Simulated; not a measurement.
## Run report: PbI2, single-point calculation

PbI2 (P6₃mc, 6 atoms in the cell), computed with DFT PBEsol, scalar-relativistic, plane waves, PAW, no spin polarisation.

The structure derives from an entry of the Crystallography Open Database. It belongs to a series of runs on one base structure; here: formal polarisation by the Berry phase. Figures and captions count atoms from 1; the log counts them from 0 in places.

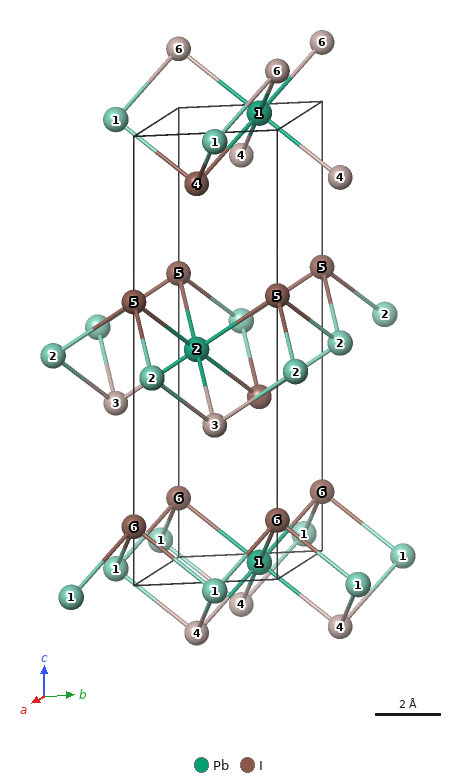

The input geometry (ball-and-stick view of the cell of the calculation, seen slightly off an axis; neighbours outside the cell are drawn fainter; atoms are numbered from 1 in the order of the input). An atom can appear more than once, as a periodic image. Near neighbours in the periodic cell (some may lie outside the picture): Pb has 6 I at 3.22 Å; I has 3 Pb at 3.22 Å.

Input:
```yaml
crystal:
  lattice:
    - [4.5390623357, 0.0, 0.0]
    - [-2.2695311679, 3.9309432921, 0.0]
    - [0.0, 0.0, 14.1817777395]
  atoms:
    - { symbol: Pb, position: [0.3333333333, 0.6666666667, 1.12761e-05] }
    - { symbol: Pb, position: [0.6666666667, 0.3333333333, 0.5000112761] }
    - { symbol: I, position: [0.3333333333, 0.6666666667, 0.3685994745] }
    - { symbol: I, position: [0.6666666667, 0.3333333333, 0.8685994745] }
    - { symbol: I, position: [0.0, 0.0, 0.6313892494] }
    - { symbol: I, position: [0.0, 0.0, 0.1313892494] }
basis:
  ecutwfc: 420
  ecutrho_ratio: 4
kpoints:
  mp_grid: { grid: [8, 8, 2] }
hamiltonian:
  xc: pbesol
scf:
  occupations: { method: fixed }
  convergence: { dr2_threshold: 1.0e-11 }
output:
  forces: true
  stress: true
  eigenvalues: true
  polarization: {}
```

Command:
```bash
dft run input.yaml --threads 8 --pin off --max-ram 15360MiB --backend cpu --events-out ev --progress --plain --runs-dir out
```

What the program printed:
```
Engine: dft, aarch64-unknown-linux-gnu
Pseudopotentials: kind: paw
Pseudopotential: Pb, paw, valence charge 14, recommended cutoff 420 eV (normal), Pb.paw
Pseudopotential: I, paw, valence charge 17, recommended cutoff 420 eV (normal), I.paw
Functional definition: PBEsol
  exchange = pbesol_x
  correlation = pbesol_c
Crystal: 6 atoms, lattice volume = 253.043 Å³
Basis set: ecut = 420 eV, 4937 PW (Γ), exchange–correlation on 64×64×192 points (8 copies of the dense FFT grid, shifted against one another)
Bands: 58, of which v1, the nominal top of the filled ones, is band 48 counted from 1 (47 counted from 0)
Symmetry: 12 space group operations
Space group: P63mc (ITA 186), of the structure as read, at distance tolerance 6.3e-5 Å
k-points: 20 of 128
Non-local potential: Pb, projectors of the file, l = 0: 2, l = 1: 2, l = 2: 2, l = 3: 2
Non-local potential: I, projectors of the file, l = 0: 2, l = 1: 2, l = 2: 2, l = 3: 2
PAW form: soft (Blöchl's): semilocal exchange-correlation on the pseudo side does not see the compensation charge
PAW frozen core: Pb, regenerated for the run's functional, and the local potential with it (the file was generated under x = pbe(κ = 0.804, μ = 0.2195149727645171), c = pbe(β = 0.06672455060314922))
PAW frozen core: I, regenerated for the run's functional, and the local potential with it (the file was generated under x = pbe(κ = 0.804, μ = 0.2195149727645171), c = pbe(β = 0.06672455060314922))
PAW one-centre angular grid: Pb, 590 points (default); XC on 64 Gauss nodes
PAW one-centre angular grid: I, 590 points (default); XC on 64 Gauss nodes
Initial density: superposition of atomic densities (neutral atoms: chi_scale 0, normalization atom), corrected by the library's trained network
Initial wavefunctions: pseudopotential atomic-orbital guess
Functional: x = pbesol(κ = 0.804, μ = 0.12345679012345678), c = pbesol(β = 0.046)
SCF iter   1: F=—  HF=-53242.725100 eV  |F-HF|=—  |Δ(HF+E_count)|=         —  Δρ=1.92e-3  dr2=1.95e-2  ethr=1.77e-3  ⟨swp⟩=5.0  Hψ=3854  notcnv=0  defer=146
preconditioner: auto → Resta (q_TF=auto, 2.321 Å⁻¹)  ε∞=2.7  [insulator: Δε(μ)=2.139 eV  Ē_g=13.361 eV  n_scr=52 (ndim 8)  ℏωp=17.5 eV  f_vac=0.127  ε∞_Penn≈2.7]
SCF iter   2: F=—  HF=-53242.716800 eV  |F-HF|=—  |Δ(HF+E_count)|=   8.30e-3  Δρ=1.12e-3  dr2=2.67e-3  ethr=2.04e-5  ⟨swp⟩=3.0  Hψ=1972  notcnv=0  defer=160
SCF iter   3: F=—  HF=-53242.716998 eV  |F-HF|=—  |Δ(HF+E_count)|=   1.98e-4  Δρ=2.71e-4  dr2=1.61e-4  ethr=2.78e-6  ⟨swp⟩=3.0  Hψ=2092  notcnv=0  defer=160
SCF iter   4: F=—  HF=-53242.717097 eV  |F-HF|=—  |Δ(HF+E_count)|=   9.88e-5  Δρ=1.19e-4  dr2=4.03e-5  ethr=1.68e-7  ⟨swp⟩=3.0  Hψ=2050  notcnv=0  defer=160
SCF iter   5: F=—  HF=-53242.717152 eV  |F-HF|=—  |Δ(HF+E_count)|=   5.55e-5  Δρ=1.85e-5  dr2=1.13e-6  ethr=4.20e-8  ⟨swp⟩=2.0  Hψ=1452  notcnv=0  defer=150
SCF iter   6: F=—  HF=-53242.717301 eV  |F-HF|=—  |Δ(HF+E_count)|=   1.49e-4  Δρ=5.92e-6  dr2=1.66e-7  ethr=1.18e-9  ⟨swp⟩=2.0  Hψ=2052  notcnv=0  defer=107
SCF iter   7: F=—  HF=-53242.717302 eV  |F-HF|=—  |Δ(HF+E_count)|=   1.13e-7  Δρ=2.14e-6  dr2=2.05e-8  ethr=1.73e-10  ⟨swp⟩=2.0  Hψ=1972  notcnv=0  defer=108
SCF iter   8: F=—  HF=-53242.717302 eV  |F-HF|=—  |Δ(HF+E_count)|=   1.04e-8  Δρ=6.53e-7  dr2=1.34e-9  ethr=2.13e-11  ⟨swp⟩=2.0  Hψ=1899  notcnv=0  defer=108
SCF iter   9: F=—  HF=-53242.717302 eV  |F-HF|=—  |Δ(HF+E_count)|=   1.94e-9  Δρ=1.74e-7  dr2=9.43e-11  ethr=1.40e-12  ⟨swp⟩=2.0  Hψ=1652  notcnv=0  defer=108
SCF iter  10: F=—  HF=-53242.717302 eV  |F-HF|=—  |Δ(HF+E_count)|=  2.33e-10  Δρ=5.67e-8  dr2=1.03e-11  ethr=1.00e-12  ⟨swp⟩=19.1  Hψ=8305  notcnv=0
SCF iter  11: F=-53242.717302 eV  HF=-53242.717302 eV  |F-HF|=7.28e-12  |Δ(HF+E_count)|=  7.28e-12  Δρ=2.68e-8  dr2=2.32e-12  ethr=1.00e-12  ⟨swp⟩=6.0  Hψ=4740  notcnv=0
SCF 1 converged in 11 iterations: F = -53242.717302 eV  dr2 = 2.32e-12
  greatest PAW one-centre occupation: 0.999 electrons in one spin orbital (limit 2), on the I atom at site 2 (counted from 0), in its partial waves of l = 2
```

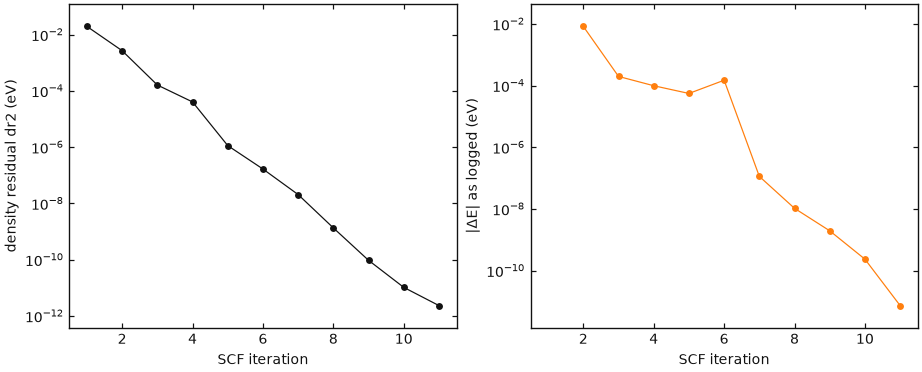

Convergence of the self-consistent field: density residual dr2 and size of the energy change against the SCF iteration. The residual falls at every step.

```
NSCF: frozen V_eff on 23 k-points
NSCF: frozen V_eff on 30 k-points
SCF converged after 11 iterations
Free energy (F): -53242.717302 eV
Harris-Foulkes:  -53242.717302 eV  (|F-HF|=7.28e-12)
Internal energy: -53242.717302 eV  (E = F + TS)
E sigma→0 (E₀):  -53242.717302 eV
Fermi energy:    4.928980 eV
--- Per-component energies (eV) ---
  E_band       = -1761.761789
  E_kinetic    = 1329.380528
  E_local      = -11106.927531  (includes V_loc(G=0)·N_el)
  E_nonlocal   = 347.884640
  E_hartree    = 5386.668127
  E_xc         = -946.278026
  E_vxc        = -778.018334  (∫ρ·V_xc dr)
  E_paw        = -39450.985451  (= ΣΔE_a)
  E_vpaw       = -2327.417494  (= ΣTr[D̂ρ^β])
  E_aug_tail   = 0.000137  (compensation charges beyond the density's cutoff)
  E_ewald      = -8804.232527
  E_core_change = 1.772801  (= ΣΔE_core)
  E_smearing   = -0.000000  (= −TS)
  E_closure    = 0.000000  (closes the sum)
  Σ components = -53242.717302   (vs F -53242.717302, Δ=0.00e0)
--- Forces (eV/Å), atoms counted from 1 ---
  atom   1  Pb    -0.00000000     0.00000000    -0.00012156
  atom   2  Pb     0.00000000    -0.00000000    -0.00012156
  atom   3  I     -0.00000000     0.00000000     0.00136610
  atom   4  I      0.00000000    -0.00000000     0.00136610
  atom   5  I     -0.00000000     0.00000000    -0.00124457
  atom   6  I      0.00000000    -0.00000000    -0.00124457
  max |Σ_I F_I| component: 8.54e-8 eV/Å
--- Stress (GPa, compression-positive) ---
        0.005596      -0.000000       0.000000
       -0.000000       0.005596      -0.000000
        0.000000      -0.000000       0.007758
  P = ⅓ Tr σ = 0.0063 GPa (0.063 kbar)
--- Band table (eV; the first three rows and the last of 20) ---
  k-point 0: bands = ["-38.9482", "-38.9482", "-38.9482", "-38.9482", "-38.9480", "-38.9480", "-38.9461", "-38.9461", "-38.9461", "-38.9461", "-38.9459", "-38.9459", "-38.9438", "-38.9438", "-38.9438", "-38.9438", "-38.9417", "-38.9417", "-38.9417", "-38.9417", "-11.1263", "-11.1263", "-11.1263", "-11.1263", "-11.1088", "-11.1088", "-11.1013", "-11.1013", "-11.1013", "-11.1013", "-7.3220", "-7.1735", "-6.8041", "-6.6012", "-2.0077", "-1.8362", "3.0070", "3.7740", "3.7935", "3.7935", "3.9289", "3.9289", "4.0324", "4.0324", "4.1306", "4.1901", "4.1901", "4.9290", "7.0927", "7.3118", "8.1249", "8.1249", "8.2086", "8.2086", "11.0982", "11.1978", "12.3541", "12.3725"]
  k-point 1: bands = ["-38.9482", "-38.9482", "-38.9482", "-38.9482", "-38.9480", "-38.9480", "-38.9461", "-38.9461", "-38.9461", "-38.9461", "-38.9459", "-38.9459", "-38.9438", "-38.9438", "-38.9438", "-38.9438", "-38.9417", "-38.9417", "-38.9417", "-38.9417", "-11.1263", "-11.1263", "-11.1263", "-11.1263", "-11.1088", "-11.1088", "-11.1013", "-11.1013", "-11.1013", "-11.1013", "-7.2606", "-7.2606", "-6.6901", "-6.6901", "-1.9230", "-1.9230", "3.2806", "3.2806", "3.8417", "3.8417", "3.8417", "3.8417", "4.1306", "4.1306", "4.1306", "4.1306", "4.6361", "4.6361", "7.2029", "7.2029", "8.1667", "8.1667", "8.1667", "8.1667", "11.3234", "11.3234", "12.0544", "12.0544"]
  k-point 2: bands = ["-38.9482", "-38.9482", "-38.9482", "-38.9482", "-38.9480", "-38.9480", "-38.9461", "-38.9461", "-38.9461", "-38.9461", "-38.9459", "-38.9459", "-38.9438", "-38.9438", "-38.9438", "-38.9438", "-38.9417", "-38.9417", "-38.9417", "-38.9417", "-11.1324", "-11.1323", "-11.1242", "-11.1242", "-11.1071", "-11.1070", "-11.1025", "-11.1025", "-11.1004", "-11.1004", "-7.2502", "-7.1065", "-6.7575", "-6.5660", "-2.0481", "-1.9217", "2.9455", "3.1015", "3.3468", "3.5812", "3.6805", "3.7335", "3.7358", "4.0392", "4.2348", "4.2581", "4.5732", "4.8299", "7.5135", "7.6792", "8.0659", "8.2678", "8.3171", "8.3710", "11.2448", "11.5770", "11.7233", "11.7930"]
  k-point 19: bands = ["-38.9482", "-38.9482", "-38.9482", "-38.9482", "-38.9479", "-38.9479", "-38.9462", "-38.9462", "-38.9461", "-38.9461", "-38.9458", "-38.9458", "-38.9437", "-38.9437", "-38.9437", "-38.9437", "-38.9416", "-38.9416", "-38.9415", "-38.9415", "-11.1553", "-11.1553", "-11.1372", "-11.1372", "-11.1023", "-11.1023", "-11.0948", "-11.0948", "-11.0939", "-11.0939", "-6.5442", "-6.5442", "-6.4704", "-6.4704", "-2.5722", "-2.5722", "1.9552", "1.9552", "2.2139", "2.2139", "2.5208", "2.5208", "3.6137", "3.6137", "3.8357", "3.8357", "4.5584", "4.5584", "8.4691", "8.4691", "8.7365", "8.7365", "9.2292", "9.2292", "11.3550", "11.3550", "12.2266", "12.2266"]
--- Formal polarisation (Berry phase): one branch of a lattice of values; only differences between neighbouring runs are physical ---
  axis  mesh            electronic          ionic      p = total  spread (rad)  least overlap  resolved gap  δp at fixed H ≤   (phases in cycles; p mod 1; gap in eV; gap and δp judge the states as solved, not the mesh's step, its correction or the SCF's stop)
  b1    8×8×2          -0.00000000    31.00000000    31.00000000      0.000000         0.8932        2.1636           2.0e-5
  b2    8×8×2           0.00000000    31.00000000    31.00000000      0.000000         0.8932        2.1636           2.0e-5
  b3    8×8×2           0.00033098    40.99993234    41.00026332      0.005995         0.9259        2.1636           5.6e-6
  quantum along a1:   0.01793794 e/Å² =    28.739747 µC/cm²
  quantum along a2:   0.01793794 e/Å² =    28.739747 µC/cm²
  quantum along a3:   0.05604503 e/Å² =    89.794031 µC/cm²
  P = (  0.27803806,   0.48157604,   2.29786082) e/Å² = (  445.466078,   771.569880,  3681.578914) µC/cm²  (mod the quanta)
```

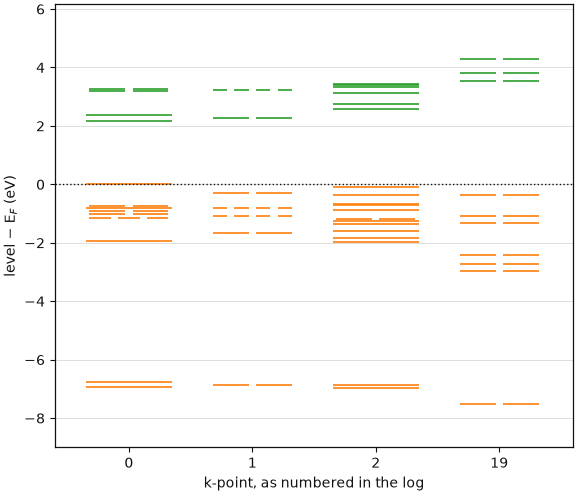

Kohn–Sham levels near the Fermi level (dotted) at the few k-points that the log prints; levels within 0.02 eV of each other stand side by side. Among these points the highest filled and lowest empty levels are 2.16 eV apart, which is the gap on the mesh.

Results in brief:

```json
{"quantity": "outcome", "value": "converged"}
{"quantity": "space group (tolerance 0.01 Å)", "value": "P6₃mc (186)"}
{"quantity": "electrons treated", "value": "96"}
{"quantity": "free energy", "value": "−53242.7173 eV"}
{"quantity": "Fermi energy", "value": "4.929 eV"}
{"quantity": "gap on the k-point mesh", "value": "2.16 eV"}
{"quantity": "pressure", "value": "0.01 GPa"}
{"quantity": "largest force (length of the vector)", "value": "0.001 eV/Å"}
{"quantity": "hardware", "value": "8 threads of Arm Neoverse V1, 24 GiB of memory available, shared host"}
{"quantity": "wall time", "value": "18 s (CPU time 2.2 min)"}
{"quantity": "peak memory", "value": "1.2 GiB"}
```

Spin–orbit coupling is left out, which matters for Pb.
